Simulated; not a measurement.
## Polarisability and absorbance of two-dimensional TeWS (model structure)

A sheet has no bulk dielectric constant, so the results for TeWS (model structure) are given per area. The structure is a model built here, which may or may not match a known phase.

Calculated with an electronic-structure code; DFT, PBE, plane-wave PAW, default files, scalar-relativistic, independent-particle optical response without local fields.

**1. The structure**

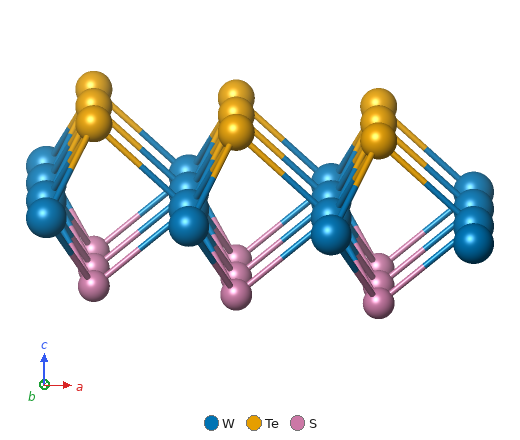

Start, viewed nearly edge on; tungsten blue, tellurium orange, sulfur pink. 3×3×1 cells are drawn. Bonds to atoms that aren't drawn are left out. Some periodic images of atoms are drawn too.

The cell holds 3 atoms: 1 W, 1 Te and 1 S. Cell: a = 3.384 Å, b = 3.384 Å, c = 30.517 Å, α = 90.0°, β = 90.0°, γ = 120.0°. All Se replaced by Te in a single layer of WSeS. Vacuum lies along c. The height across the vacuum is the one that the program set for its solve, not the one typed.

**2. Relaxation**

The structure was built or cut out here, so it is relaxed before any spectrum is computed.

This step: DFT, PBE, plane-wave PAW, default files, scalar-relativistic, relaxation.

File input.yaml:

```yaml
crystal:
  lattice:
    - [3.38408055, 0.0, 0.0]
    - [-1.69204028, 2.93069973, 0.0]
    - [0.0, 0.0, 19.22355968]
  atoms:
    - { symbol: W, position: [0.0, 0.0, 0.49535675] }
    - { symbol: Te, position: [0.33333333, 0.66666667, 0.58735373] }
    - { symbol: S, position: [0.33333333, 0.66666667, 0.41264627] }
  periodic: [true, true, false]
kpoints:
  mp_grid: { grid: [9, 9, 1] }
scf:
  occupations: { method: fermi_dirac, width: 0.05 }
hamiltonian:
  xc: pbe
  pseudopotentials: { kind: paw }
output:
  forces: true
  stress: true
relax:
  f_tol: 0.02
  max_steps: 50
  cell: {}
```

Started as:

```bash
dft run input.yaml --threads 4 --pin off --max-ram 8192MiB --backend cpu --events-out ev --progress --plain --runs-dir out
```

Numbers of over 12 decimals in the logs are rounded to 6 here.

What it wrote:

```text
Warning: crystal.periodic: the lattice vector that does not repeat stood 0.000° off the slab's normal, 19.224 Å along it as the deck builds it. The run solves the slab on a vector along the normal, 30.517 Å long, with every atom where it was (on the deck's vector they left 15.87 Å outside them, and the widest stretch free of ions among them is 1.77 Å). A fractional position that the run reports is one of the run's ce [...]
crystal.periodic: the lattice vector that does not repeat stood 0.000° off the slab's normal, 19.224 Å along it as the deck builds it. The run solves the slab on a vector along the normal, 30.517 Å long, with every atom where it was (on the deck's vector they left 15.87 Å outside them, and the widest stretch free of ions among them is 1.77 Å). A fractional position that the run reports is one of the run's cell, which [...]
Engine: dft, x86_64-unknown-linux-gnu
Pseudopotentials: kind: paw
Pseudopotential: W, paw, valence charge 14, recommended cutoff 420 eV (normal), W.paw
Pseudopotential: Te, paw, valence charge 16, recommended cutoff 420 eV (normal), Te.paw
Pseudopotential: S, paw, valence charge 6, recommended cutoff 420 eV (normal), S.paw
Functional definition: PBE
  parameter kappa = 0.804
  parameter beta = 0.066725
  exchange = pbe_x(kappa = kappa, mu = beta*pi^2/3)
  correlation = pbe_c(beta = beta)
Crystal: 3 atoms, lattice volume = 302.659 Å³
Basis set: ecut = 420 eV, 5933 PW (Γ), exchange–correlation on 48×48×432 points (8 copies of the dense FFT grid, shifted against one another)
Bands: 22, of which v1, the nominal top of the filled ones, is band 18 counted from 1 (17 counted from 0)
Symmetry: 6 space group operations
Space group: P3m1 (ITA 156), of the structure as read, at distance tolerance 6.7e-5 Å
k-points: 12 of 81 (time reversal used)
Non-local potential: W, projectors of the file, l = 0: 3, l = 1: 2, l = 2: 2, l = 3: 1
Non-local potential: Te, projectors of the file, l = 0: 2, l = 1: 2, l = 2: 2, l = 3: 2
Non-local potential: S, projectors of the file, l = 0: 2, l = 1: 2, l = 2: 2
PAW form: soft (Blöchl's): semilocal exchange-correlation on the pseudo side does not see the compensation charge
PAW one-centre angular grid: W, 590 points (default); XC on 64 Gauss nodes
PAW one-centre angular grid: Te, 590 points (default); XC on 64 Gauss nodes
PAW one-centre angular grid: S, 110 points (default); XC on 64 Gauss nodes
Initial density: superposition of atomic densities (neutral atoms: chi_scale 0, normalization atom), corrected by the library's trained network
Initial wavefunctions: pseudopotential atomic-orbital guess
Functional: x = pbe(κ = 0.804, μ = 0.219515), c = pbe(β = 0.066725)
SCF iter   1: F=—  HF=-18267.747708 eV  |F-HF|=—  |Δ(HF+E_count)|=         —  Δρ=2.51e-3  dr2=6.43e-2  ethr=1.77e-3  ⟨swp⟩=15.4  Hψ=2249  notcnv=0
preconditioner: auto → Resta (q_TF=auto, 1.913 Å⁻¹)  ε∞=2.4  [insulator: Δε(μ)=1.422 eV  Ē_g=7.773 eV  σ=0.050 eV  W_gap=1.00  n_scr=18 (ndim 8)  ℏωp=9.1 eV  f_vac=0.760  D(μ)=0.00/eV (n_scr^D=0)  ε∞_Penn≈2.4  vacuum switching on, ρ_ref=4.4e-3 e/Å³]
SCF iter   2: F=—  HF=-18267.761569 eV  |F-HF|=—  |Δ(HF+E_count)|=   1.39e-2  Δρ=2.21e-3  dr2=1.46e-1  ethr=1.79e-4  ⟨swp⟩=4.6  Hψ=759  notcnv=0  recentre
SCF iter   3: F=—  HF=-18267.748211 eV  |F-HF|=—  |Δ(HF+E_count)|=   1.34e-2  Δρ=1.50e-3  dr2=8.47e-3  ethr=1.79e-4  ⟨swp⟩=3.6  Hψ=424  notcnv=0
SCF iter   4: F=—  HF=-18267.751465 eV  |F-HF|=—  |Δ(HF+E_count)|=   3.25e-3  Δρ=2.67e-4  dr2=2.00e-4  ethr=2.35e-5  ⟨swp⟩=2.9  Hψ=443  notcnv=0
SCF iter   5: F=—  HF=-18267.751589 eV  |F-HF|=—  |Δ(HF+E_count)|=   1.24e-4  Δρ=1.37e-4  dr2=5.41e-5  ethr=5.56e-7  ⟨swp⟩=3.2  Hψ=580  notcnv=0
SCF iter   6: F=—  HF=-18267.751593 eV  |F-HF|=—  |Δ(HF+E_count)|=   3.90e-6  Δρ=1.03e-4  dr2=9.95e-5  ethr=1.50e-7  ⟨swp⟩=3.2  Hψ=588  notcnv=0
SCF iter   7: F=—  HF=-18267.751584 eV  |F-HF|=—  |Δ(HF+E_count)|=   9.51e-6  Δρ=5.57e-5  dr2=1.40e-5  ethr=1.50e-7  ⟨swp⟩=3.2  Hψ=470  notcnv=0
SCF iter   8: F=—  HF=-18267.751578 eV  |F-HF|=—  |Δ(HF+E_count)|=   5.51e-6  Δρ=1.20e-5  dr2=3.62e-7  ethr=3.88e-8  ⟨swp⟩=3.2  Hψ=543  notcnv=0
SCF iter   9: F=-18267.751579 eV  HF=-18267.751579 eV  |F-HF|=1.54e-9  |Δ(HF+E_count)|=   3.33e-7  Δρ=3.39e-6  dr2=2.45e-8  ethr=2.78e-10  ⟨swp⟩=8.2  Hψ=1373  notcnv=0
SCF 1 converged in 9 iterations: F = -18267.751579 eV  dr2 = 2.45e-8
  greatest PAW one-centre occupation: 1.000 electrons in one spin orbital (limit 2), on the W atom at site 0 (counted from 0), in its partial waves of l = 0
relax step   1: F+E_penalty+E_count = -18267.75157865 eV  Δ(F+E_penalty+E_count) = +0.000e0 eV  max|allowed force component| = 3.311e0 eV/Å  Δτ_max = 0.0000 Å  P = +0.518 N/m  Ω = 302.659 Å³  fix = [c, alpha, beta]  reactions: c +0.000 N/m  (9 SCF iters, dr2 threshold 1.00e-7 eV, accepted)
Crystal: 3 atoms, lattice volume = 302.921 Å³
Basis set: ecut = 420 eV, 5957 PW (Γ), exchange–correlation on 48×48×432 points (8 copies of the dense FFT grid, shifted against one another)
Initial density: handed on by an earlier stage of this run
Initial wavefunctions: those handed on with the density
iter 1 solved again at ethr=5.46e-4 eV; its pass at ethr=3.10e-3 eV (dr2=1.97e-1 eV) is discarded
SCF iter   1: F=—  HF=-18267.637475 eV  |F-HF|=—  |Δ(HF+E_count)|=         —  Δρ=6.44e-3  dr2=1.96e-1  ethr=5.46e-4  ⟨swp⟩=2.0  Hψ=2309  notcnv=0
preconditioner: auto → Resta (q_TF=auto, 1.913 Å⁻¹)  ε∞=2.4  [insulator: Δε(μ)=0.520 eV  Ē_g=7.572 eV  σ=0.050 eV  W_gap=0.98  n_scr=18 (ndim 8)  ℏωp=9.1 eV  f_vac=0.751  D(μ)=0.02/eV (n_scr^D=0)  ε∞_Penn≈2.4  vacuum switching on, ρ_ref=4.2e-3 e/Å³]
SCF iter   2: F=—  HF=-18267.621688 eV  |F-HF|=—  |Δ(HF+E_count)|=   1.58e-2  Δρ=3.62e-3  dr2=1.60e-1  ethr=5.43e-4  ⟨swp⟩=3.6  Hψ=510  notcnv=0
preconditioner: auto → LDOS  [insulator: Δε(μ)=0.350 eV  Ē_g=7.462 eV  σ=0.050 eV  W_gap=0.90  n_scr=18 (ndim 8)  ℏωp=9.1 eV  f_vac=0.751  D(μ)=0.12/eV (n_scr^D=2)  ε∞_Penn≈2.5  β→1.0]
SCF iter   3: F=—  HF=-18267.606770 eV  |F-HF|=—  |Δ(HF+E_count)|=   1.49e-2  Δρ=1.17e-3  dr2=1.27e-2  ethr=4.43e-4  ⟨swp⟩=3.0  Hψ=478  notcnv=0
SCF iter   4: F=—  HF=-18267.607498 eV  |F-HF|=—  |Δ(HF+E_count)|=   7.28e-4  Δρ=6.67e-4  dr2=3.37e-3  ethr=3.54e-5  ⟨swp⟩=2.8  Hψ=498  notcnv=0
SCF iter   5: F=—  HF=-18267.607151 eV  |F-HF|=—  |Δ(HF+E_count)|=   3.47e-4  Δρ=2.45e-4  dr2=8.32e-4  ethr=9.37e-6  ⟨swp⟩=3.1  Hψ=428  notcnv=0
SCF iter   6: F=—  HF=-18267.607105 eV  |F-HF|=—  |Δ(HF+E_count)|=   4.64e-5  Δρ=7.55e-5  dr2=1.22e-5  ethr=2.31e-6  ⟨swp⟩=2.2  Hψ=399  notcnv=0
[...]
preconditioner: auto → Resta (q_TF=auto, 1.913 Å⁻¹)  ε∞=2.4  [insulator: Δε(μ)=1.021 eV  Ē_g=7.708 eV  σ=0.050 eV  W_gap=1.00  n_scr=18 (ndim 8)  ℏωp=9.1 eV  f_vac=0.759  D(μ)=0.00/eV (n_scr^D=0)  ε∞_Penn≈2.4  vacuum switching on, ρ_ref=4.3e-3 e/Å³]
SCF iter   2: F=—  HF=-18267.956918 eV  |F-HF|=—  |Δ(HF+E_count)|=   7.12e-3  Δρ=2.49e-3  dr2=4.34e-2  ethr=1.46e-4  ⟨swp⟩=3.5  Hψ=534  notcnv=0
SCF iter   3: F=—  HF=-18267.951588 eV  |F-HF|=—  |Δ(HF+E_count)|=   5.33e-3  Δρ=1.39e-3  dr2=9.34e-3  ethr=8.22e-5  ⟨swp⟩=2.6  Hψ=456  notcnv=0
SCF iter   4: F=—  HF=-18267.951925 eV  |F-HF|=—  |Δ(HF+E_count)|=   3.37e-4  Δρ=7.52e-4  dr2=1.49e-2  ethr=1.77e-5  ⟨swp⟩=3.3  Hψ=511  notcnv=0
SCF iter   5: F=—  HF=-18267.950693 eV  |F-HF|=—  |Δ(HF+E_count)|=   1.23e-3  Δρ=2.41e-4  dr2=2.48e-4  ethr=1.77e-5  ⟨swp⟩=2.2  Hψ=337  notcnv=0
SCF iter   6: F=—  HF=-18267.950708 eV  |F-HF|=—  |Δ(HF+E_count)|=   1.46e-5  Δρ=8.13e-5  dr2=2.30e-5  ethr=4.69e-7  ⟨swp⟩=3.5  Hψ=628  notcnv=0
SCF iter   7: F=—  HF=-18267.950665 eV  |F-HF|=—  |Δ(HF+E_count)|=   4.28e-5  Δρ=1.50e-5  dr2=1.30e-6  ethr=4.35e-8  ⟨swp⟩=3.8  Hψ=581  notcnv=0
SCF iter   8: F=—  HF=-18267.950654 eV  |F-HF|=—  |Δ(HF+E_count)|=   1.03e-5  Δρ=4.30e-6  dr2=8.69e-8  ethr=2.46e-9  ⟨swp⟩=3.8  Hψ=598  notcnv=0
SCF iter   9: F=—  HF=-18267.950655 eV  |F-HF|=—  |Δ(HF+E_count)|=   7.08e-8  Δρ=9.37e-7  dr2=4.98e-9  ethr=1.65e-10  ⟨swp⟩=3.1  Hψ=470  notcnv=0
SCF iter  10: F=—  HF=-18267.950655 eV  |F-HF|=—  |Δ(HF+E_count)|=   6.94e-9  Δρ=3.20e-7  dr2=3.13e-10  ethr=9.44e-12  ⟨swp⟩=3.5  Hψ=616  notcnv=0
SCF iter  11: F=—  HF=-18267.950655 eV  |F-HF|=—  |Δ(HF+E_count)|=  5.82e-10  Δρ=1.05e-7  dr2=1.42e-10  ethr=1.00e-12  ⟨swp⟩=3.2  Hψ=534  notcnv=0
SCF iter  12: F=-18267.950655 eV  HF=-18267.950655 eV  |F-HF|=5.09e-11  |Δ(HF+E_count)|=  1.46e-11  Δρ=4.35e-8  dr2=1.37e-11  ethr=1.00e-12  ⟨swp⟩=9.4  Hψ=1991  notcnv=0
SCF 3 converged in 12 iterations: F = -18267.950655 eV  dr2 = 1.37e-11
relax step   3: F+E_penalty+E_count = -18267.95065452 eV  Δ(F+E_penalty+E_count) = -1.991e-1 eV  max|allowed force component| = 4.612e-1 eV/Å  Δτ_max = 0.0973 Å  P = -1.030 N/m  Ω = 302.755 Å³  energy of the carried Pulay correction = -4.047e-6 eV  fix = [c, alpha, beta]  reactions: c -0.000 N/m  (12 SCF iters, accepted)
[...]
relax step   4: F+E_penalty+E_count = -18267.95704566 eV  Δ(F+E_penalty+E_count) = -6.391e-3 eV  max|allowed force component| = 2.506e-2 eV/Å  Δτ_max = 0.0175 Å  P = -0.639 N/m  Ω = 302.608 Å³  energy of the carried Pulay correction = +2.143e-6 eV  fix = [c, alpha, beta]  reactions: c -0.000 N/m  (6 SCF iters, dr2 threshold 3.00e-7 eV, accepted)
[...]
relax step   5: F+E_penalty+E_count = -18267.95884340 eV  Δ(F+E_penalty+E_count) = -1.798e-3 eV  max|allowed force component| = 8.530e-2 eV/Å  Δτ_max = 0.0138 Å  P = +0.120 N/m  Ω = 298.565 Å³  energy of the carried Pulay correction = +1.737e-4 eV  fix = [c, alpha, beta]  reactions: c +0.000 N/m  (7 SCF iters, dr2 threshold 3.00e-7 eV, accepted)
[...]
relax step   6: F+E_penalty+E_count = -18267.95927922 eV  Δ(F+E_penalty+E_count) = -4.358e-4 eV  max|allowed force component| = 1.725e-2 eV/Å  Δτ_max = 0.0069 Å  P = +0.035 N/m  Ω = 299.522 Å³  energy of the carried Pulay correction = +1.329e-4 eV  fix = [c, alpha, beta]  reactions: c +0.000 N/m  (6 SCF iters, dr2 threshold 3.00e-7 eV, accepted)
Initial wavefunctions: pseudopotential atomic-orbital guess (no wavefunctions were taken with the density)
iter 1 solved again at ethr=1.22e-7 eV; its pass at ethr=3.10e-3 eV (dr2=4.40e-5 eV) is discarded
SCF iter   1: F=—  HF=-18267.959208 eV  |F-HF|=—  |Δ(HF+E_count)|=         —  Δρ=7.58e-6  dr2=6.62e-8  ethr=1.22e-7  ⟨swp⟩=6.5  Hψ=3512  notcnv=0
preconditioner: auto → Resta (q_TF=auto, 1.917 Å⁻¹)  ε∞=2.4  [insulator: Δε(μ)=1.210 eV  Ē_g=7.820 eV  σ=0.050 eV  W_gap=1.00  n_scr=18 (ndim 8)  ℏωp=9.1 eV  f_vac=0.758  D(μ)=0.00/eV (n_scr^D=0)  ε∞_Penn≈2.4  vacuum switching on, ρ_ref=4.4e-3 e/Å³]
SCF iter   2: F=—  HF=-18267.959157 eV  |F-HF|=—  |Δ(HF+E_count)|=   5.16e-5  Δρ=4.08e-6  dr2=7.11e-8  ethr=1.84e-10  ⟨swp⟩=4.8  Hψ=872  notcnv=0
SCF iter   3: F=—  HF=-18267.959157 eV  |F-HF|=—  |Δ(HF+E_count)|=   1.31e-8  Δρ=2.89e-6  dr2=1.36e-7  ethr=1.84e-10  ⟨swp⟩=3.2  Hψ=431  notcnv=0
SCF iter   4: F=—  HF=-18267.959157 eV  |F-HF|=—  |Δ(HF+E_count)|=   6.63e-9  Δρ=6.47e-7  dr2=2.22e-9  ethr=1.84e-10  ⟨swp⟩=2.3  Hψ=336  notcnv=0
SCF iter   5: F=—  HF=-18267.959157 eV  |F-HF|=—  |Δ(HF+E_count)|=   1.02e-9  Δρ=3.21e-7  dr2=5.20e-10  ethr=6.18e-12  ⟨swp⟩=3.8  Hψ=590  notcnv=0
SCF iter   6: F=—  HF=-18267.959157 eV  |F-HF|=—  |Δ(HF+E_count)|=  5.71e-10  Δρ=1.33e-7  dr2=6.49e-11  ethr=1.44e-12  ⟨swp⟩=3.3  Hψ=520  notcnv=0
SCF iter   7: F=-18267.959157 eV  HF=-18267.959157 eV  |F-HF|=1.82e-11  |Δ(HF+E_count)|=  4.07e-10  Δρ=4.69e-8  dr2=5.92e-12  ethr=1.00e-12  ⟨swp⟩=10.5  Hψ=1763  notcnv=0
SCF 7 converged in 7 iterations: F = -18267.959157 eV  dr2 = 5.92e-12
relax step   7: F+E_penalty+E_count = -18267.95915679 eV  Δ(F+E_penalty+E_count) = +1.224e-4 eV  max|allowed force component| = 1.723e-2 eV/Å  Δτ_max = 0.0000 Å  P = +0.035 N/m  Ω = 299.522 Å³  fix = [c, alpha, beta]  reactions: c +0.000 N/m  stress off target by 3.46e-2 N/m on what of the cell is left free  SCF on the basis re-selected at this cell (its energy is not comparable with the rows above)  (7 SCF iters)
basis re-selected at this cell: Δ(F+E_penalty+E_count) = +1.224e-4 eV, ΔP = -0.000 N/m vs the last step (what re-selecting the basis moved, of the pressure what is left beyond the Pulay correction that the steps carried, after the strain that the cell walked since its last selection, with what the two solves' SCF thresholds leave and, on support functions, any second-order correction that the steps lacked; it is no m [...]
SCF converged after 7 iterations
Free energy (F): -18267.959157 eV
Harris-Foulkes:  -18267.959157 eV  (|F-HF|=1.82e-11)
Internal energy: -18267.959156 eV  (E = F + TS)
E sigma→0 (E₀):  -18267.959157 eV
Entropy (-TS):   -0.000000 eV (-0.000 meV/atom)
Fermi energy:    -4.390618 eV
--- Per-component energies (eV) ---
  E_band       = -1019.210585
  E_kinetic    = 738.315597
  E_local      = -74285.710099  (includes V_loc(G=0)·N_el)
  E_nonlocal   = -280.579758
  E_hartree    = 36875.067220
  E_xc         = -488.406367
  E_vxc        = -430.522130  (∫ρ·V_xc dr)
  E_paw        = -13825.689739  (= ΣΔE_a)
  E_vpaw       = -510.848514  (= ΣTr[D̂ρ^β])
  E_aug_tail   = -0.000237  (compensation charges beyond the density's cutoff)
  E_ewald      = 32999.044227
  E_smearing   = -0.000000  (= −TS)
  E_closure    = -0.000000  (closes the sum)
  Σ components = -18267.959157   (vs F -18267.959157, Δ=0.00e0)
--- Forces (eV/Å), atoms counted from 1 ---
  atom   1  W      0.00000000     0.00000000     0.01275466
  atom   2  Te    -0.00000000    -0.00000000     0.00447632
  atom   3  S      0.00000000     0.00000000    -0.01723203
  max |Σ_I F_I| component: 1.05e-6 eV/Å
--- 2D stress c σ (N/m, compression-positive) ---
        0.034588      -0.000000      -0.000000
       -0.000000       0.034588      -0.000000
       -0.000000      -0.000000       0.000000
  P = ½ c Tr σ = 0.0346 N/m
--- Relaxed structure (6 steps of the walk, 5 accepted, 1 SCFs on fresh bases) ---
  F+E_penalty+E_count = -18267.95915679 eV   max|allowed force component| = 1.723e-2 eV/Å   (the final SCF, on the basis selected at the relaxed cell)
  cell:  # Å, volume = 299.5220 Å³
    - [3.366496, 2.8717511122040553e-9, 0]
    - [-1.683248, 2.915471, 0]
    - [0, 0, 30.516999]
  atoms:
    - { symbol: W, position: [3.793163055504358e-17, 4.93432454938517e-17, 0.309271] }
    - { symbol: Te, position: [0.333333, 0.666667, 0.371902] }
    - { symbol: S, position: [0.333333, 0.666667, 0.260797] }
```

It took 20 s on 4 threads of AMD EPYC 7R43, shared host; peak memory 0.69 GiB.

With the open boundary the program solves in a cell lengthened to 30.5 Å along the normal; volumes below are of that cell.

Step by step:

```
step  energy less that of the first step (eV)  largest force component (eV/Å)  volume (Å³)
   1                                   0.0000                          3.3108       302.66
   2                                   0.1445                          2.7591       302.92
   3                                  -0.1991                          0.4612       302.76
   4                                  -0.2055                          0.0251       302.61
   5                                  -0.2073                          0.0853       298.57
   6                                  -0.2077                          0.0172       299.52
  7*                                  -0.2076                          0.0172       299.52
```

Relaxation steps marked * repeat the geometry before them on a plane-wave basis chosen anew for their cell, so energy and pressure can jump there. Relaxation step 2 was tried and not accepted.

Forces are held to the 6 operations that the run works with; a distortion that breaks them can't arise in this run.

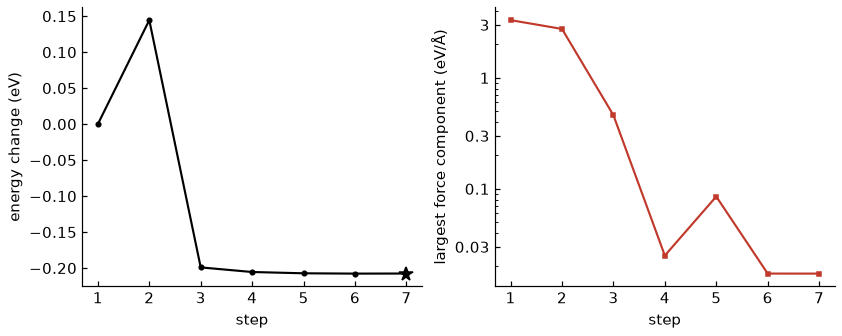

Energy and largest force along the relaxation. Stars mark steps on a basis chosen anew.

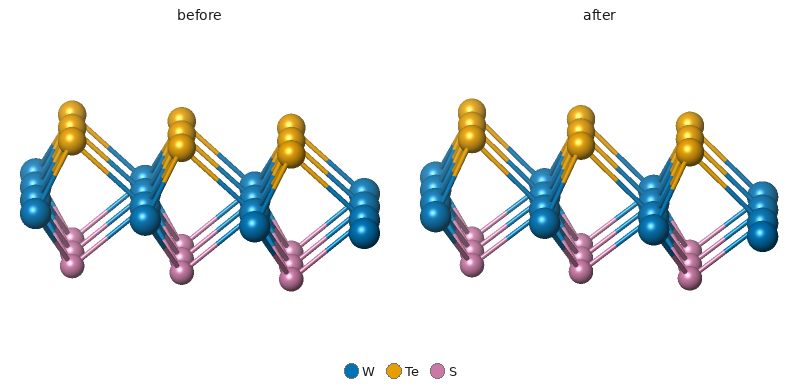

Before and after, at one scale. Bonds to atoms that aren't drawn are left out.

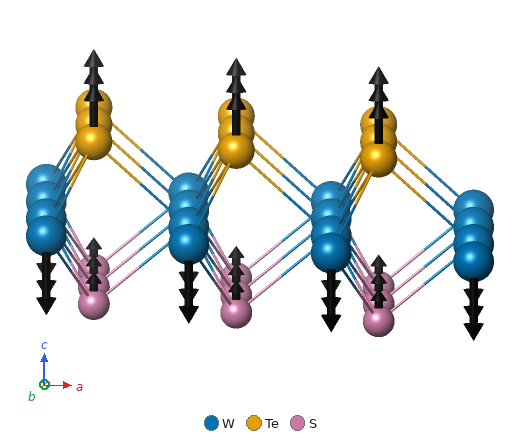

Displacements in the relaxation, exaggerated, measured against the changing cell; the longest in the cell stands for 0.08 Å. Bonds to atoms that aren't drawn are left out. 3×3×1 cells are drawn. Some periodic images of atoms are drawn too.

```
cell as run  before  after  change
      a (Å)   3.384  3.366  -0.5 %
      b (Å)   3.384  3.366  -0.5 %
```

The atoms that moved most (Å, along periodic axes as changes of fractional coordinates times the final cell, across vacuum about the mean position):

```
atom     dx     dy      dz  length
  W1  0.000  0.000  -0.085   0.085
 Te2  0.000  0.000   0.058   0.058
  S3  0.000  0.000   0.026   0.026
```

Final coordinates:

```xyz
3
Lattice="3.3665 0.0000 0.0000 -1.6832 2.9155 0.0000 0.0000 0.0000 30.5170" Properties=species:S:1:pos:R:3
W     0.0000    0.0000    9.4380
Te    0.0000    1.9436   11.3493
S     0.0000    1.9436    7.9587
```

The relaxation ends with a largest force component of 0.017 eV/Å.

[end of part 1 of 2]

[Logs are printed without paths, hosts, clocks, repeated set-up lines and the standing remarks that a program may print on its own settings, such as how far it seeks lower states.]

[Hosts, paths, dates, database ids (printed as entryN), source tags and the programs' standing remarks are cut or masked in the printed files.]
